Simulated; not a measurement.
# CH2Al (doublet): PBE, BLYP, r2SCAN, B97M-V, PBE0, B3LYP, wB97M-V over vertical spin and charge gaps, def2-QZVPP

Aim: run CH2Al (doublet) with these functionals over vertical spin and charge gaps, and hold them against the top wave-function level at the same points.

Program: an electronic-structure code, Gaussian basis. Level of theory: def2-QZVPP, all electrons in the functionals. These are calculated values, not measurements.

Plan: PBE, BLYP, r2SCAN, B97M-V, PBE0, B3LYP, wB97M-V, at charge 0, doublet; charge 0, quartet; charge 1, singlet; charge 1, triplet.

2 further runs of the same task are left out: 2 set aside as unsound or not needed.

## Step 1: The geometry

The geometry is a PBE0/def2-TZVP stationary point (not a proven minimum).

4 atoms, charge 0, spin multiplicity 2.

Atoms are counted from 1 here; the program's logs count them from 0.

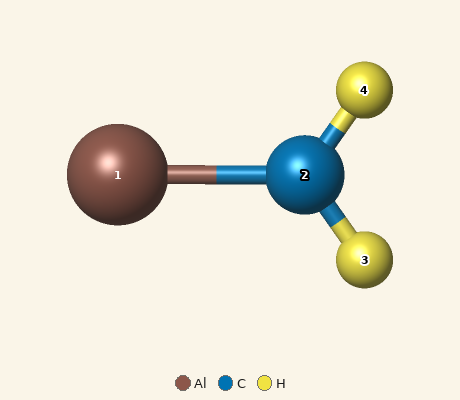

The geometry (aluminium brown, carbon blue, hydrogen yellow); atoms are numbered from 1 in the order of the file.

No dispersion term is added; B97M-V, wB97M-V hold VV10 nonlocal correlation. B3LYP takes the VWN-RPA correlation.

The geometry shown and the zero of energy belong to the point charge 0, doublet. The yardstick, UCCSD(T), and other wave-function levels (R restricted, U unrestricted, valence and pair active spaces) come from earlier runs.

## Step 2: PBE, charge 0, doublet

Contents of in.yaml:

```yaml
crystal:
  periodic: [false, false, false]
  atoms:
    - {symbol: Al, position_ang: [0.000000, 0.000000, 0.704959]}
    - {symbol: C, position_ang: [0.000000, 0.000000, -1.265754]}
    - {symbol: H, position_ang: [0.000000, -0.896128, -1.894102]}
    - {symbol: H, position_ang: [0.000000, 0.896128, -1.894102]}
basis:
  gaussian: {orbitals: "def2-QZVPP.json"}
magnetization: {spin_polarized: true, initial_magnetization: 1}
hamiltonian: {xc: {name: PBE}}
output: {orbitals: {seedname: orbitals}}
```

Command:

```bash
$ dft run in.yaml --threads 2 --pin off --events-out ev --progress --plain --max-ram 24576MiB --backend cuda --devices 0, --max-vram 18GiB
```

Standard output, shortened:

```text
Functional definition: PBE
  name "PBE"
  cite "Perdew, Burke & Ernzerhof, Phys. Rev. Lett. 77, 3865 (1996) doi:10.1103/PhysRevLett.77.3865"
  parent pbe
[...]
645 factors; their error is unknown
[...]
mean field -7659.44250099 eV, -281.4793201548 hartree, gradient 2.2e-5 eV, S^2 0.753989; 5 other end points of the search recorded, 0 dependent functions left out
reference -7659.44253839 eV, -281.4793215292 hartree; 11, 10 occupied and 176, 177 virtual orbitals, 645 factors
Total energy: -7659.44253839 eV, -281.4793215292 hartree
```

Wall time 5 s (1 × H100 (card shared with other runs) with 2 threads of AMD EPYC 7R13, shared host); peak host memory 0.79 GiB.

From the report: ⟨S²⟩ of the determinant 0.754 (pure doublet: 0.75).

## Step 3: PBE, charge 0, quartet

in.yaml, as its differences from that of step 2:

```diff
@@ -9,3 +9,3 @@
   gaussian: {orbitals: "def2-QZVPP.json"}
-magnetization: {spin_polarized: true, initial_magnetization: 1}
+magnetization: {spin_polarized: true, initial_magnetization: 3}
 hamiltonian: {xc: {name: PBE}}
```

The command is unchanged.

Standard output, shortened:

```text
Functional definition: PBE
  name "PBE"
  cite "Perdew, Burke & Ernzerhof, Phys. Rev. Lett. 77, 3865 (1996) doi:10.1103/PhysRevLett.77.3865"
  parent pbe
[...]
645 factors; their error is unknown
[...]
mean field -7657.49775021 eV, -281.4078518820 hartree, gradient 2.2e-5 eV, S^2 3.753353; 4 other end points of the search recorded, 0 dependent functions left out
reference -7657.49779950 eV, -281.4078536932 hartree; 12, 9 occupied and 175, 178 virtual orbitals, 645 factors
Total energy: -7657.49779950 eV, -281.4078536932 hartree
```

Wall time 5.5 s (1 × H100 (card shared with other runs) with 2 threads of AMD EPYC 7R13, shared host); peak host memory 0.78 GiB.

From the report: ⟨S²⟩ of the determinant 3.753 (pure quartet: 3.75).

From charge 0, doublet: +187.6 kJ/mol.

## Step 4: PBE, charge 1, singlet

in.yaml, as its differences from that of step 3:

```diff
@@ -9,3 +9,4 @@
   gaussian: {orbitals: "def2-QZVPP.json"}
-magnetization: {spin_polarized: true, initial_magnetization: 3}
+total_charge: 1
+magnetization: {spin_polarized: true, initial_magnetization: 0}
 hamiltonian: {xc: {name: PBE}}
```

The command is unchanged.

Standard output, shortened:

```text
Functional definition: PBE
  name "PBE"
  cite "Perdew, Burke & Ernzerhof, Phys. Rev. Lett. 77, 3865 (1996) doi:10.1103/PhysRevLett.77.3865"
  parent pbe
[...]
645 factors; their error is unknown
[...]
mean field -7651.36607387 eV, -281.1825169326 hartree, gradient 2.9e-6 eV, S^2 1.004953; 8 other end points of the search recorded, 0 dependent functions left out
reference -7651.36611581 eV, -281.1825184739 hartree; 10, 10 occupied and 177, 177 virtual orbitals, 645 factors
Total energy: -7651.36611581 eV, -281.1825184739 hartree
```

It took 6 s on 1 × H100 (card shared with other runs) with 2 threads of AMD EPYC 7R13, shared host; peak host memory 0.79 GiB.

From the report: ⟨S²⟩ of the determinant 1.005 (pure singlet: 0.00). The determinant is far from a pure spin state, so its energy mixes those of several spin states (harmless only where they are near-degenerate, as at dissociation).

From charge 0, doublet: +779.3 kJ/mol.

## Step 5: PBE, charge 1, triplet

in.yaml, as its differences from that of step 4:

```diff
@@ -10,3 +10,3 @@
 total_charge: 1
-magnetization: {spin_polarized: true, initial_magnetization: 0}
+magnetization: {spin_polarized: true, initial_magnetization: 2}
 hamiltonian: {xc: {name: PBE}}
```

Same command.

Standard output, shortened:

```text
Functional definition: PBE
  name "PBE"
  cite "Perdew, Burke & Ernzerhof, Phys. Rev. Lett. 77, 3865 (1996) doi:10.1103/PhysRevLett.77.3865"
  parent pbe
[...]
645 factors; their error is unknown
[...]
mean field -7651.54733698 eV, -281.1891782291 hartree, gradient 5.7e-5 eV, S^2 2.005481; 0 other end points of the search recorded, 0 dependent functions left out
reference -7651.54738036 eV, -281.1891798233 hartree; 11, 9 occupied and 176, 178 virtual orbitals, 645 factors
Total energy: -7651.54738036 eV, -281.1891798233 hartree
```

Run time: 2.7 s. Hardware: 1 × H100 (card shared with other runs) with 2 threads of AMD EPYC 7R13, shared host; peak host memory 0.79 GiB.

From the report: ⟨S²⟩ of the determinant 2.005 (pure triplet: 2.00).

From charge 0, doublet: +761.8 kJ/mol.

## Step 6: BLYP, charge 0, doublet

in.yaml, as its differences from that of step 5:

```diff
@@ -9,5 +9,3 @@
   gaussian: {orbitals: "def2-QZVPP.json"}
-total_charge: 1
-magnetization: {spin_polarized: true, initial_magnetization: 2}
-hamiltonian: {xc: {name: PBE}}
-output: {orbitals: {seedname: orbitals}}
+magnetization: {spin_polarized: true, initial_magnetization: 1}
+hamiltonian: {xc: {name: BLYP}}
```

Same command.

Standard output, shortened:

```text
Functional definition: BLYP
  name "BLYP"
  cite "Becke, Phys. Rev. A 38, 3098 (1988) doi:10.1103/PhysRevA.38.3098"
  cite "Lee, Yang & Parr, Phys. Rev. B 37, 785 (1988) doi:10.1103/PhysRevB.37.785"
[...]
645 factors; their error is unknown
[...]
mean field -7664.47318715 eV, -281.6641944612 hartree, gradient 2.3e-5 eV, S^2 0.753020; 5 other end points of the search recorded, 0 dependent functions left out
reference -7664.47346189 eV, -281.6642045577 hartree; 11, 10 occupied and 176, 177 virtual orbitals, 645 factors
Total energy: -7664.47346189 eV, -281.6642045577 hartree
```

Wall time 6.5 s (1 × H100 (card shared with other runs) with 2 threads of AMD EPYC 7R13, shared host); peak host memory 0.79 GiB.

From the report: ⟨S²⟩ of the determinant 0.753 (pure doublet: 0.75).

## Step 7: BLYP, charge 0, quartet

in.yaml, as its differences from that of step 6:

```diff
@@ -9,3 +9,3 @@
   gaussian: {orbitals: "def2-QZVPP.json"}
-magnetization: {spin_polarized: true, initial_magnetization: 1}
+magnetization: {spin_polarized: true, initial_magnetization: 3}
 hamiltonian: {xc: {name: BLYP}}
```

Same command.

Standard output, shortened:

```text
Functional definition: BLYP
  name "BLYP"
  cite "Becke, Phys. Rev. A 38, 3098 (1988) doi:10.1103/PhysRevA.38.3098"
  cite "Lee, Yang & Parr, Phys. Rev. B 37, 785 (1988) doi:10.1103/PhysRevB.37.785"
[...]
645 factors; their error is unknown
[...]
mean field -7662.29734610 eV, -281.5842337775 hartree, gradient 1.2e-5 eV, S^2 3.753361; 4 other end points of the search recorded, 0 dependent functions left out
reference -7662.29763281 eV, -281.5842443138 hartree; 12, 9 occupied and 175, 178 virtual orbitals, 645 factors
Total energy: -7662.29763281 eV, -281.5842443138 hartree
```

Wall time 6.5 s (1 × H100 (card shared with other runs) with 2 threads of AMD EPYC 7R13, shared host); peak host memory 0.78 GiB.

From the report: ⟨S²⟩ of the determinant 3.753 (pure quartet: 3.75).

From charge 0, doublet: +209.9 kJ/mol.

## Step 8: BLYP, charge 1, singlet

in.yaml, as its differences from that of step 7:

```diff
@@ -9,3 +9,4 @@
   gaussian: {orbitals: "def2-QZVPP.json"}
-magnetization: {spin_polarized: true, initial_magnetization: 3}
+total_charge: 1
+magnetization: {spin_polarized: true, initial_magnetization: 0}
 hamiltonian: {xc: {name: BLYP}}
```

Launched as before.

Standard output, shortened:

```text
Functional definition: BLYP
  name "BLYP"
  cite "Becke, Phys. Rev. A 38, 3098 (1988) doi:10.1103/PhysRevA.38.3098"
  cite "Lee, Yang & Parr, Phys. Rev. B 37, 785 (1988) doi:10.1103/PhysRevB.37.785"
[...]
645 factors; their error is unknown
[...]
mean field -7656.44830416 eV, -281.3692854510 hartree, gradient 7.8e-6 eV, S^2 1.004158; 9 other end points of the search recorded, 0 dependent functions left out
reference -7656.44858631 eV, -281.3692958195 hartree; 10, 10 occupied and 177, 177 virtual orbitals, 645 factors
Total energy: -7656.44858631 eV, -281.3692958195 hartree
```

Wall time 7 s (1 × H100 (card shared with other runs) with 2 threads of AMD EPYC 7R13, shared host); peak host memory 0.79 GiB.

From the report: ⟨S²⟩ of the determinant 1.004 (pure singlet: 0.00). The determinant is far from a pure spin state, so its energy mixes those of several spin states (harmless only where they are near-degenerate, as at dissociation).

From charge 0, doublet: +774.3 kJ/mol.

## Step 9: BLYP, charge 1, triplet

in.yaml, as its differences from that of step 8:

```diff
@@ -10,3 +10,3 @@
 total_charge: 1
-magnetization: {spin_polarized: true, initial_magnetization: 0}
+magnetization: {spin_polarized: true, initial_magnetization: 2}
 hamiltonian: {xc: {name: BLYP}}
```

Launched as before.

Standard output, shortened:

```text
Functional definition: BLYP
  name "BLYP"
  cite "Becke, Phys. Rev. A 38, 3098 (1988) doi:10.1103/PhysRevA.38.3098"
  cite "Lee, Yang & Parr, Phys. Rev. B 37, 785 (1988) doi:10.1103/PhysRevB.37.785"
[...]
645 factors; their error is unknown
[...]
mean field -7656.61358192 eV, -281.3753592964 hartree, gradient 1.6e-5 eV, S^2 2.004999; 0 other end points of the search recorded, 0 dependent functions left out
reference -7656.61386424 eV, -281.3753696714 hartree; 11, 9 occupied and 176, 178 virtual orbitals, 645 factors
Total energy: -7656.61386424 eV, -281.3753696714 hartree
```

Run time: 3.2 s. Hardware: 1 × H100 (card shared with other runs) with 2 threads of AMD EPYC 7R13, shared host; peak host memory 0.78 GiB.

From the report: ⟨S²⟩ of the determinant 2.005 (pure triplet: 2.00).

From charge 0, doublet: +758.3 kJ/mol.

## Step 10: r2SCAN, charge 0, doublet

in.yaml, as its differences from that of step 9:

```diff
@@ -9,4 +9,3 @@
   gaussian: {orbitals: "def2-QZVPP.json"}
-total_charge: 1
-magnetization: {spin_polarized: true, initial_magnetization: 2}
-hamiltonian: {xc: {name: BLYP}}
+magnetization: {spin_polarized: true, initial_magnetization: 1}
+hamiltonian: {xc: {name: r2SCAN}}
```

Same command.

Standard output, shortened:

```text
Functional definition: r2SCAN
  name "r2SCAN"
  cite "Furness, Kaplan, Ning, Perdew & Sun, J. Phys. Chem. Lett. 11, 8208 (2020) doi:10.1021/acs.jpclett.0c02405"
  cite "Furness, Kaplan, Ning, Perdew & Sun, J. Phys. Chem. Lett. 11, 9248 (2020) doi:10.1021/acs.jpclett.0c03077"
  parent r2scan
[...]
645 factors; their error is unknown
[...]
mean field -7663.19543170 eV, -281.6172378144 hartree, gradient 9.7e-6 eV, S^2 0.757183; 5 other end points of the search recorded, 0 dependent functions left out
reference -7663.19544929 eV, -281.6172384610 hartree; 11, 10 occupied and 176, 177 virtual orbitals, 645 factors
Total energy: -7663.19544929 eV, -281.6172384610 hartree
```

It took 6.5 s on 1 × H100 (card shared with other runs) with 2 threads of AMD EPYC 7R13, shared host; peak host memory 0.83 GiB.

From the report: ⟨S²⟩ of the determinant 0.757 (pure doublet: 0.75).

## Step 11: r2SCAN, charge 0, quartet

in.yaml, as its differences from that of step 10:

```diff
@@ -9,3 +9,3 @@
   gaussian: {orbitals: "def2-QZVPP.json"}
-magnetization: {spin_polarized: true, initial_magnetization: 1}
+magnetization: {spin_polarized: true, initial_magnetization: 3}
 hamiltonian: {xc: {name: r2SCAN}}
```

Same command.

Standard output, shortened:

```text
Functional definition: r2SCAN
  name "r2SCAN"
  cite "Furness, Kaplan, Ning, Perdew & Sun, J. Phys. Chem. Lett. 11, 8208 (2020) doi:10.1021/acs.jpclett.0c02405"
  cite "Furness, Kaplan, Ning, Perdew & Sun, J. Phys. Chem. Lett. 11, 9248 (2020) doi:10.1021/acs.jpclett.0c03077"
  parent r2scan
[...]
645 factors; their error is unknown
[...]
mean field -7661.44316950 eV, -281.5528433663 hartree, gradient 1.9e-5 eV, S^2 3.756888; 4 other end points of the search recorded, 0 dependent functions left out
reference -7661.44319226 eV, -281.5528442030 hartree; 12, 9 occupied and 175, 178 virtual orbitals, 645 factors
Total energy: -7661.44319226 eV, -281.5528442030 hartree
```

Wall time 4.7 s (1 × H100 (card shared with other runs) with 2 threads of AMD EPYC 7R13, shared host); peak host memory 0.81 GiB.

From the report: ⟨S²⟩ of the determinant 3.757 (pure quartet: 3.75).

From charge 0, doublet: +169.1 kJ/mol.

## Step 12: r2SCAN, charge 1, singlet

in.yaml, as its differences from that of step 11:

```diff
@@ -9,3 +9,4 @@
   gaussian: {orbitals: "def2-QZVPP.json"}
-magnetization: {spin_polarized: true, initial_magnetization: 3}
+total_charge: 1
+magnetization: {spin_polarized: true, initial_magnetization: 0}
 hamiltonian: {xc: {name: r2SCAN}}
```

The command is unchanged.

Standard output, shortened:

```text
Functional definition: r2SCAN
  name "r2SCAN"
  cite "Furness, Kaplan, Ning, Perdew & Sun, J. Phys. Chem. Lett. 11, 8208 (2020) doi:10.1021/acs.jpclett.0c02405"
  cite "Furness, Kaplan, Ning, Perdew & Sun, J. Phys. Chem. Lett. 11, 9248 (2020) doi:10.1021/acs.jpclett.0c03077"
  parent r2scan
[...]
645 factors; their error is unknown
[...]
mean field -7655.22694437 eV, -281.3244013066 hartree, gradient 1.6e-5 eV, S^2 1.011275; 8 other end points of the search recorded, 0 dependent functions left out
reference -7655.22695991 eV, -281.3244018776 hartree; 10, 10 occupied and 177, 177 virtual orbitals, 645 factors
Total energy: -7655.22695991 eV, -281.3244018776 hartree
```

Wall time 8.5 s (1 × H100 (card shared with other runs) with 2 threads of AMD EPYC 7R13, shared host); peak host memory 0.82 GiB.

From the report: ⟨S²⟩ of the determinant 1.011 (pure singlet: 0.00). The determinant is far from a pure spin state, so its energy mixes those of several spin states (harmless only where they are near-degenerate, as at dissociation).

From charge 0, doublet: +768.8 kJ/mol.

## Step 13: r2SCAN, charge 1, triplet

in.yaml, as its differences from that of step 12:

```diff
@@ -10,3 +10,3 @@
 total_charge: 1
-magnetization: {spin_polarized: true, initial_magnetization: 0}
+magnetization: {spin_polarized: true, initial_magnetization: 2}
 hamiltonian: {xc: {name: r2SCAN}}
```

Launched as before.

Standard output, shortened:

```text
Functional definition: r2SCAN
  name "r2SCAN"
  cite "Furness, Kaplan, Ning, Perdew & Sun, J. Phys. Chem. Lett. 11, 8208 (2020) doi:10.1021/acs.jpclett.0c02405"
  cite "Furness, Kaplan, Ning, Perdew & Sun, J. Phys. Chem. Lett. 11, 9248 (2020) doi:10.1021/acs.jpclett.0c03077"
  parent r2scan
[...]
645 factors; their error is unknown
[...]
mean field -7655.40590623 eV, -281.3309780334 hartree, gradient 4.9e-5 eV, S^2 2.012011; 0 other end points of the search recorded, 0 dependent functions left out
reference -7655.40592158 eV, -281.3309785975 hartree; 11, 9 occupied and 176, 178 virtual orbitals, 645 factors
Total energy: -7655.40592158 eV, -281.3309785975 hartree
```

Run time: 2.5 s. Hardware: 1 × H100 (card shared with other runs) with 2 threads of AMD EPYC 7R13, shared host; peak host memory 0.81 GiB.

From the report: ⟨S²⟩ of the determinant 2.012 (pure triplet: 2.00).

From charge 0, doublet: +751.6 kJ/mol.

## Step 14: B97M-V, charge 0, doublet

in.yaml, as its differences from that of step 13:

```diff
@@ -9,4 +9,3 @@
   gaussian: {orbitals: "def2-QZVPP.json"}
-total_charge: 1
-magnetization: {spin_polarized: true, initial_magnetization: 2}
-hamiltonian: {xc: {name: r2SCAN}}
+magnetization: {spin_polarized: true, initial_magnetization: 1}
+hamiltonian: {xc: {name: B97M-V}}
```

Same command.

Standard output, shortened:

```text
Functional definition: B97M-V
  name "B97M-V"
  cite "Mardirossian & Head-Gordon, J. Chem. Phys. 142, 074111 (2015) doi:10.1063/1.4907719"
  cite "Becke, J. Chem. Phys. 107, 8554 (1997) doi:10.1063/1.475007"
  cite "Vydrov & Van Voorhis, J. Chem. Phys. 133, 244103 (2010) doi:10.1063/1.3521275"
  # Of w^i u^j: cxij and so on, Table III.
[...]
  gx(w, u) = cx00 + cx01*u + cx02*u^2 + (cx10 + cx11*u)*w
[...]
  gos(w, u) = cos00 + cos01*u + cos03*u^3 + cos10*w + cos32*w^3*u^2
[...]
      + integral(e_c_pw_mod_opposite_spin*gos(b97_w_opposite, b97_u_opposite)) + vv10(b, c)
645 factors; their error is unknown
[...]
mean field -7663.14434349 eV, -281.6153603574 hartree, gradient 4.9e-5 eV, S^2 0.754803; 5 other end points of the search recorded, 0 dependent functions left out
reference -7663.14439885 eV, -281.6153623919 hartree; 11, 10 occupied and 176, 177 virtual orbitals, 645 factors
Total energy: -7663.14439885 eV, -281.6153623919 hartree
```

Wall time 6.5 s (1 × H100 (card shared with other runs) with 2 threads of AMD EPYC 7R13, shared host); peak host memory 0.86 GiB.

From the report: ⟨S²⟩ of the determinant 0.755 (pure doublet: 0.75).

## Step 15: B97M-V, charge 0, quartet

in.yaml, as its differences from that of step 14:

```diff
@@ -9,3 +9,3 @@
   gaussian: {orbitals: "def2-QZVPP.json"}
-magnetization: {spin_polarized: true, initial_magnetization: 1}
+magnetization: {spin_polarized: true, initial_magnetization: 3}
 hamiltonian: {xc: {name: B97M-V}}
```

Same command.

Standard output, shortened:

```text
Functional definition: B97M-V
  name "B97M-V"
  cite "Mardirossian & Head-Gordon, J. Chem. Phys. 142, 074111 (2015) doi:10.1063/1.4907719"
  cite "Becke, J. Chem. Phys. 107, 8554 (1997) doi:10.1063/1.475007"
  cite "Vydrov & Van Voorhis, J. Chem. Phys. 133, 244103 (2010) doi:10.1063/1.3521275"
  # Of w^i u^j: cxij and so on, Table III.
[...]
  gx(w, u) = cx00 + cx01*u + cx02*u^2 + (cx10 + cx11*u)*w
[...]
  gos(w, u) = cos00 + cos01*u + cos03*u^3 + cos10*w + cos32*w^3*u^2
[...]
      + integral(e_c_pw_mod_opposite_spin*gos(b97_w_opposite, b97_u_opposite)) + vv10(b, c)
645 factors; their error is unknown
[...]
mean field -7660.96855985 eV, -281.5354017833 hartree, gradient 1.0e-5 eV, S^2 3.754998; 4 other end points of the search recorded, 0 dependent functions left out
reference -7660.96862842 eV, -281.5354043035 hartree; 12, 9 occupied and 175, 178 virtual orbitals, 645 factors
Total energy: -7660.96862842 eV, -281.5354043035 hartree
```

Run time: 4.9 s. Hardware: 1 × H100 (card shared with other runs) with 2 threads of AMD EPYC 7R13, shared host; peak host memory 0.87 GiB.

From the report: ⟨S²⟩ of the determinant 3.755 (pure quartet: 3.75).

From charge 0, doublet: +209.9 kJ/mol.

## Step 16: B97M-V, charge 1, singlet

in.yaml, as its differences from that of step 15:

```diff
@@ -9,3 +9,4 @@
   gaussian: {orbitals: "def2-QZVPP.json"}
-magnetization: {spin_polarized: true, initial_magnetization: 3}
+total_charge: 1
+magnetization: {spin_polarized: true, initial_magnetization: 0}
 hamiltonian: {xc: {name: B97M-V}}
```

Same command.

Standard output, shortened:

```text
Functional definition: B97M-V
  name "B97M-V"
  cite "Mardirossian & Head-Gordon, J. Chem. Phys. 142, 074111 (2015) doi:10.1063/1.4907719"
  cite "Becke, J. Chem. Phys. 107, 8554 (1997) doi:10.1063/1.475007"
  cite "Vydrov & Van Voorhis, J. Chem. Phys. 133, 244103 (2010) doi:10.1063/1.3521275"
  # Of w^i u^j: cxij and so on, Table III.
[...]
  gx(w, u) = cx00 + cx01*u + cx02*u^2 + (cx10 + cx11*u)*w
[...]
  gos(w, u) = cos00 + cos01*u + cos03*u^3 + cos10*w + cos32*w^3*u^2
[...]
      + integral(e_c_pw_mod_opposite_spin*gos(b97_w_opposite, b97_u_opposite)) + vv10(b, c)
645 factors; their error is unknown
[...]
mean field -7654.93849803 eV, -281.3138010988 hartree, gradient 1.2e-5 eV, S^2 1.005006; 8 other end points of the search recorded, 0 dependent functions left out
reference -7654.93855833 eV, -281.3138033149 hartree; 10, 10 occupied and 177, 177 virtual orbitals, 645 factors
Total energy: -7654.93855833 eV, -281.3138033149 hartree
```

It took 11 s on 1 × H100 (card shared with other runs) with 2 threads of AMD EPYC 7R13, shared host; peak host memory 0.87 GiB.

From the report: ⟨S²⟩ of the determinant 1.005 (pure singlet: 0.00). The determinant is far from a pure spin state, so its energy mixes those of several spin states (harmless only where they are near-degenerate, as at dissociation).

From charge 0, doublet: +791.7 kJ/mol.

(Continued in part 2 of 2.)
